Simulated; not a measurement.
# Optical spectrum of VCl2O (model structure), level by level, part 2 of 2

Aim: to see which settings the spectrum of VCl2O (model structure) depends on, and what each costs. The structure is a model built here, which may or may not match a known phase.

unnamed code; DFT, PBE+U, plane-wave PAW, default files, scalar-relativistic, independent-particle optical response without local fields.

So far. Step 4 (Line width, 0.03 eV): The static polarisability stays at 2.28 Å, the least direct gap stays at 2.34 eV, the onset goes from 2.52 to 2.56 eV and the strongest peak goes from 4.19 to 3.84 eV, at about the same cost. Step 5 (Sum at the mesh points, 12×13×1): The static polarisability stays at 2.28 Å and the least direct gap goes from 2.34 to 2.35 eV, in 47 % of the base run's time.

**7. Hybrid HSE06**

With a share of exact exchange the empty bands move up; the electron-hole attraction is still left out at this level.

This step: DFT, HSE06+U, plane-wave PAW, default files, scalar-relativistic, independent-particle optical response without local fields (unnamed code).

Contents of input.yaml:

```yaml
crystal:
  lattice:
    - [3.7792950543, 0.0, 0.0]
    - [0.0, 3.4977743049, 0.0]
    - [0.0, 0.0, 18.28]
  atoms:
    - { symbol: V, position: [0.0679284362, 0.5000729625, 0.5], spin: 2.0 }
    - { symbol: Cl, position: [-0.0049719142, 7.30284e-05, 0.4101556449] }
    - { symbol: Cl, position: [-0.0049719142, 7.28966e-05, 0.5898443551] }
    - { symbol: O, position: [0.5003633922, 0.5000729625, 0.5] }
magnetization:
  spin_polarized: true
kpoints:
  mp_grid: { grid: [4, 4, 1] }
scf:
  occupations: { method: gaussian, width: 0.02 }
  n_extra_bands: 19
hamiltonian:
  xc: hse06
  pseudopotentials: { kind: paw }
  hubbard: [{ species: V, l: d, u_eff: 3.25 }]
output:
  optics:
    e_range: [0, 10]
    de: 0.05
    sigma: 0.15
    nscf_kmesh: { grid: [6, 6, 1] }
    bands: scf
```

The run is started by

```bash
$ dft run input.yaml --threads 4 --pin off --max-ram 8192MiB --backend cpu --events-out ev --progress --plain --runs-dir out
```

Numbers of over 12 decimals in the logs are rounded to 6 here.

The log of the run:

```text
V: projections on atomic orbitals take those of the free atom [Ne] 3s2 3p6 3d3 4s2, of charge +0.00 (hamiltonian.pseudopotentials.projection_atoms); the dataset's partial waves leave at most 5.8e-7 of an orbital's norm unspanned inside its sphere
Cl: projections on atomic orbitals take those of the free atom [Ne] 3s2 3p5, of charge +0.00 (hamiltonian.pseudopotentials.projection_atoms); the dataset's partial waves leave at most 2.1e-7 of an orbital's norm unspanned inside its sphere
O: projections on atomic orbitals take those of the free atom [He] 2s2 2p4, of charge +0.00 (hamiltonian.pseudopotentials.projection_atoms); the dataset's partial waves leave at most 1.9e-8 of an orbital's norm unspanned inside its sphere
scf.n_extra_bands = 19 over 17 filled bands (N_el = 33.0): the run solves 36 bands
Engine: dft, x86_64-unknown-linux-gnu
Pseudopotentials: kind: paw
Pseudopotential: V, paw, valence charge 13, recommended cutoff 420 eV (normal), V.paw
Pseudopotential: Cl, paw, valence charge 7, recommended cutoff 420 eV (normal), Cl.paw
Pseudopotential: O, paw, valence charge 6, recommended cutoff 420 eV (normal), O.paw
Functional definition: HSE06
  parameter a = 0.25
  parameter omega = 0.11/bohr
  exchange = pbe_x - a*pbe_x_sr(omega) + a*exact_x_sr(omega)
  correlation = pbe_c
davidson cushion auto → off  (block headroom 18 ≥ Hubbard manifold empty extent 4; pin scf.eigensolver.cushion to override)
Crystal: 4 atoms, lattice volume = 241.646 Å³
Basis set: ecut = 420 eV, 4739 PW (Γ)
Bands: 36, of which v1, the nominal top of the filled ones, is band 17 counted from 1 (16 counted from 0)
Symmetry: 4 space group operations
Space group: Pmm2 (ITA 25), of the structure as read, at distance tolerance 6.2e-5 Å
Magnetic group: BNS 25.57 (UNI 155), of the structure as read, at distance tolerance 6.2e-5 Å
k-points: 9 of 16 (time reversal used)
Non-local potential: V, projectors of the file, l = 0: 3, l = 1: 2, l = 2: 3, l = 3: 1
Non-local potential: Cl, projectors of the file, l = 0: 2, l = 1: 2, l = 2: 2
Non-local potential: O, projectors of the file, l = 0: 2, l = 1: 2, l = 2: 1
PAW form: soft (Blöchl's): semilocal exchange-correlation on the pseudo side does not see the compensation charge
PAW frozen core: V, regenerated for the run's functional, and the local potential with it (the file was generated under x = pbe(κ = 0.804, μ = 0.219515), c = pbe(β = 0.066725))
PAW frozen core: Cl, regenerated for the run's functional, and the local potential with it (the file was generated under x = pbe(κ = 0.804, μ = 0.219515), c = pbe(β = 0.066725))
PAW frozen core: O, regenerated for the run's functional, and the local potential with it (the file was generated under x = pbe(κ = 0.804, μ = 0.219515), c = pbe(β = 0.066725))
PAW one-centre angular grid: V, 590 points (default); XC on 64 Gauss nodes
[...]
SCF iter   5: F=—  HF=-5640.060984 eV  |F-HF|=—  |Δ(HF+E_count)|=   1.04e-1  Δρ=1.73e-3 (↑1.73e-3 ↓1.24e-3)  dr2=8.27e-3  dr2_m=1.89e-3  M=1.000 μB ∫|m|=1.816 μB  β_m=0.30  ethr=2.20e-4  ⟨swp⟩=4.9  Hψ=1865  notcnv=0  defer=5
SCF iter   6: F=—  HF=-5640.099585 eV  |F-HF|=—  |Δ(HF+E_count)|=   3.86e-2  Δρ=1.59e-3 (↑9.50e-4 ↓1.59e-3)  dr2=9.19e-3  dr2_m=1.67e-3  M=1.000 μB ∫|m|=1.791 μB  β_m=0.30  ethr=2.51e-5  ⟨swp⟩=4.0  Hψ=1627  notcnv=0  defer=5
Mixer restart at iter 6: flushing history
spin-set hold released at iteration 6 (site moments contracting): the magnetisation degrees of freedom join the quasi-Newton model from the next iteration; the mixer history was flushed
SCF iter   7: F=—  HF=-5640.120396 eV  |F-HF|=—  |Δ(HF+E_count)|=   2.08e-2  Δρ=2.27e-3 (↑2.27e-3 ↓7.06e-4)  dr2=1.17e-2  dr2_m=3.95e-3  M=1.000 μB ∫|m|=1.731 μB  β_m=0.45  ethr=2.51e-5  ⟨swp⟩=3.1  Hψ=1391  notcnv=0
[...]
SCF 1 converged in 21 iterations: F = -5640.151039 eV  dr2 = 1.42e-12
[...]
Starting moments: Σ|m| = 2 μB on 1 of 4 sites; this step starts from the density that it was given
[...]
Functional: x = pbe(κ = 0.804, μ = 0.219515) + 0.25 (exact − pbe) at short range (hse, ω = 0.207870 Å⁻¹), c = pbe(β = 0.066725); HSE06 as pw.x's `hse` composes it (authors' and Libxc's form: `xc: wpbeh`)
Exchange kernel: α = 0.2500, screened, ω = 0.2079 Å⁻¹, Wigner–Seitz truncation, v(0) = 1029.4420 eV·Å³, q-mesh 4×4×1, nearest image of the exchange supercell L = 13.99 Å, pair-density grid 25×25×125, without the augmentation charges, whose exchange is taken in its separable form by FFT convolution over the k-point mesh (the finest that the files' search goes to), smooth part of the exact exchange by density-matrix convolution
Frozen-core exchange: fock
[...]
SCF 2 stopped early in 9 iterations: F = -5640.608315 eV  dr2 = 7.95e-6
hybrid outer 1: dexx = +3.352e-2 eV, tail = 1.26e-4 eV
Exchange kernel: α = 0.2500, screened, ω = 0.2079 Å⁻¹, Wigner–Seitz truncation, v(0) = 1029.4420 eV·Å³, q-mesh 4×4×1, nearest image of the exchange supercell L = 13.99 Å, pair-density grid 25×25×125, without the augmentation charges, whose exchange is taken in its separable form by FFT convolution over the k-point mesh (the finest that the files' search goes to), smooth part of the exact exchange by density-matrix convolution
Frozen-core exchange: fock
[...]
SCF 3 stopped early in 9 iterations: F = -5640.608086 eV  dr2 = 6.32e-10
hybrid outer 2: dexx = +3.733e-5 eV, tail = 1.79e-7 eV, Δn = 3.05e-3 e⁻, Δε = 1.49e-2 eV (about 8.67e-4 eV left of the loop's levels)
Exchange kernel: α = 0.2500, screened, ω = 0.2079 Å⁻¹, Wigner–Seitz truncation, v(0) = 1029.4420 eV·Å³, q-mesh 4×4×1, nearest image of the exchange supercell L = 13.99 Å, pair-density grid 25×25×125, without the augmentation charges, whose exchange is taken in its separable form by FFT convolution over the k-point mesh (the finest that the files' search goes to), smooth part of the exact exchange by density-matrix convolution
Frozen-core exchange: fock
[...]
SCF 4 converged in 8 iterations: F = -5640.608088 eV  dr2 = 1.69e-12
hybrid outer 3: dexx = +1.448e-7 eV, tail = 7.35e-10 eV, Δn = 1.83e-4 e⁻, Δε = 6.41e-4 eV (about 4.84e-5 eV left of the loop's levels)
NSCF: frozen V_eff on 16 k-points
```

Run time: 18 min. Hardware: 4 threads of Intel Xeon Platinum 8488C (Sapphire Rapids), shared host; peak memory 2.8 GiB.

The run was cut off at the time limit after its SCF cycle had converged; no result of it is taken.

**8. Functional PBEsol**

The cell stays as it is, so only the potential changes with the functional.

This step: DFT, PBEsol+U, plane-wave PAW, default files, scalar-relativistic, independent-particle optical response without local fields (unnamed code).

input.yaml, the sections that differ from step 7:

```yaml
kpoints:
  mp_grid: { grid: [7, 8, 1] }
scf:
  occupations: { method: gaussian, width: 0.02 }
hamiltonian:
  xc: pbesol
  pseudopotentials: { kind: paw }
  hubbard: [{ species: V, l: d, u_eff: 3.25 }]
output:
  optics:
    e_range: [0, 10]
    de: 0.05
    sigma: 0.15
    nscf_kmesh: { grid: [12, 14, 1] }
    bands: { spectra_wanted_up_to: 10 }
# crystal, magnetization: as in step 7
```

The log of the run:

```text
[...]
Crystal: 4 atoms, lattice volume = 241.646 Å³
Basis set: ecut = 420 eV, 4739 PW (Γ)
Bands: 22, of which v1, the nominal top of the filled ones, is band 17 counted from 1 (16 counted from 0)
[...]
k-points: 20 of 56 (time reversal used)
[...]
SCF 1 converged in 18 iterations: F = -5568.880316 eV  dr2 = 7.85e-12
[...]
SCF converged after 18 iterations
Magnetization: 1.0000 μB (17.0000 up, 16.0000 down)
[...]
Free energy (F): -5568.880316 eV
[...]
Fermi energy:    -3.212401 eV
[...]
(head of the table of spectra)
# eps_inf(xx yy zz) = 2.595391 2.389587 2.116965
# eps_inf_bands = all
# eps_inf_summed_bands(xx yy zz) = 2.512475 2.315641 2.030751
# eps_inf_completed(xx yy zz) = 2.595391 2.389587 2.116965
# k_sum = mesh_cells
# eps2_relative_error = 0.0094
# eps_inf_relative_error = 0.0051
# f_sum_n_eff(xx yy zz) = 17.016008 16.222328 15.562895 of n_electrons = 33.000000
# f_sum_n_eff_momentum_only(xx yy zz) = 16.919487 17.685142 16.899269
# n_bands = 37
# n_bands_set_by = photon_energy
# valid_up_to_ev = 13.162769
# evaluated_top_ev = 80.950000
# all_electron_strengths = true
# band_completion = completed
# lanczos_steps = 13
# wanted_up_to_ev = 10.000000
# change_inside_cells = 0.0038 (estimated)
```

The job ended after 72 s (4 threads; peak memory 2.2 GiB; 4.7 min of CPU time).

Numbers from this step:

* absolute magnetization: 1.506 μB
* site moments: 0.7696, -0.02905, -0.02905, -0.1397 μB
* static polarisability along x: 2.321 Å
* onset (0.5 % absorbance, or the direct gap if higher): 2.463 eV
* strongest absorbance peak: 3.880 eV
* peak absorbance: 8.875 %
* least direct gap on the mesh: 2.292 eV
* spectra valid up to: 13.16 eV
* program's estimate of the k-sum error in Im epsilon: 0.94 %
* electrons in the f-sum: 17.02

The absorbance of the free sheet, E ∥ x has structure finer than the step of the table below, so its rows give means over 1 eV, whole bins alone (the curve runs from 0 to 10 eV). Peaks (eV: height): base run 3.0: 5.27, 4.2: 8.90, 5.5: 8.30, 6.0: 8.48; functional PBEsol 3.0: 5.26, 3.9: 8.86, 5.5: 8.22, 6.0: 8.28.

The runs together, line E ∥ x. Absorbance of the free sheet, E ∥ x against photon energy; means over each step:

```csv
photon energy (eV),base run (%),functional PBEsol (%)
1,0,0
2,0.0272,0.0618
3,3.63,3.79
4,7.84,7.87
5,6.91,6.86
6,7.78,7.73
7,5.27,5.35
8,3.26,3.42
9,2.65,2.93
```

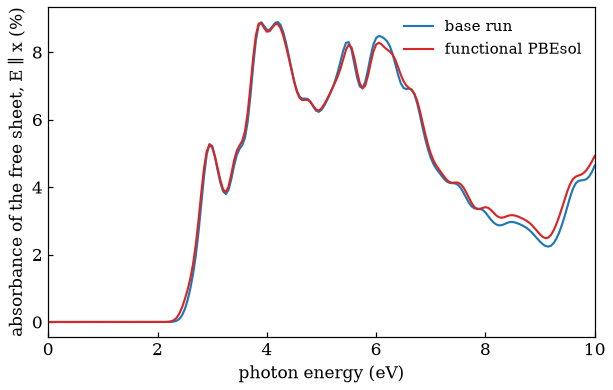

Absorbance of the free sheet, E ∥ x against photon energy.

The static polarisability goes from 2.28 to 2.32 Å, the least direct gap goes from 2.34 to 2.29 eV, the onset goes from 2.52 to 2.46 eV and the strongest peak goes from 4.19 to 3.88 eV, at about the same cost.

**9. Cost and result**

Missteps, static runs and runs along another axis are left out of this table.

Times are for 4 threads of Intel Xeon Platinum 8488C (Sapphire Rapids), shared host. The runs compared:

```csv
no.,run,static polarisability along x (Å),least direct gap on the mesh (eV),time,memory (GiB)
1,spectrum,2.281,2.337,80 s,2.2
2,"line width, 0.03 eV",2.281,2.337,87 s,2.2
3,"sum at the mesh points, 12×13×1 (k not converged)",2.281,2.353,38 s,1.6
4,functional PBEsol,2.321,2.292,72 s,2.2
```

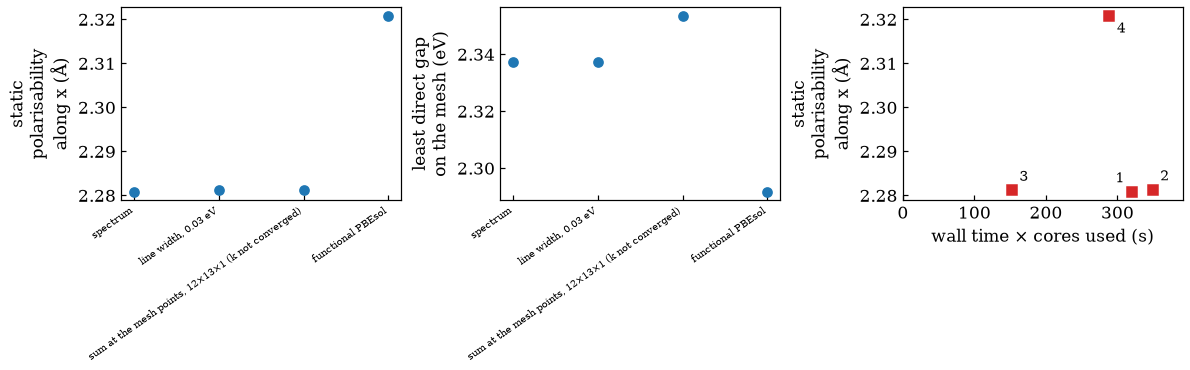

The series as plots; the last panel sets the first result against cost, with the runs numbered as in the table.

**10. Results**

- static polarisability along x: 2.28 Å
- onset (0.5 % absorbance, or the direct gap if higher): 2.52 eV
- strongest absorbance peak: 4.19 eV
- peak absorbance: 8.90 %

In words: The static polarisability, missteps apart, moves most in “functional PBEsol” (+2 %). It changes by under 1 % in “line width, 0.03 eV” and “sum at the mesh points, 12×13×1”. In the base run the highest peak of the absorbance is 8.9 % of normally incident light, at 4.19 eV (E ∥ x, up to 10 eV). Across the runs of step 9 the static polarisability along x runs from 2.281 Å (spectrum) to 2.321 Å (functional PBEsol), while the wall time spans a factor of 2.3. Excitons and phonon-assisted transitions are missing, and so are local fields. In the base run ε includes the program's bounded estimate of what the bands above those summed add. The magnetic state comes from one start and need not be the lowest. In the base run the cell is 18.3 Å high, and the in-plane polarisability is (ε − 1) times that height over 4π; a run in another cell uses its own height. Besides steps told in other documents, this task had 1 step that ran out of time; those not told in a step above aren't shown.

[Logs are printed without paths, hosts, clocks, repeated set-up lines and the standing remarks that a program may print on its own settings, such as how far it seeks lower states.]

[Hosts, paths, dates, database ids (printed as entryN), source tags and the programs' standing remarks are cut or masked in the printed files.]
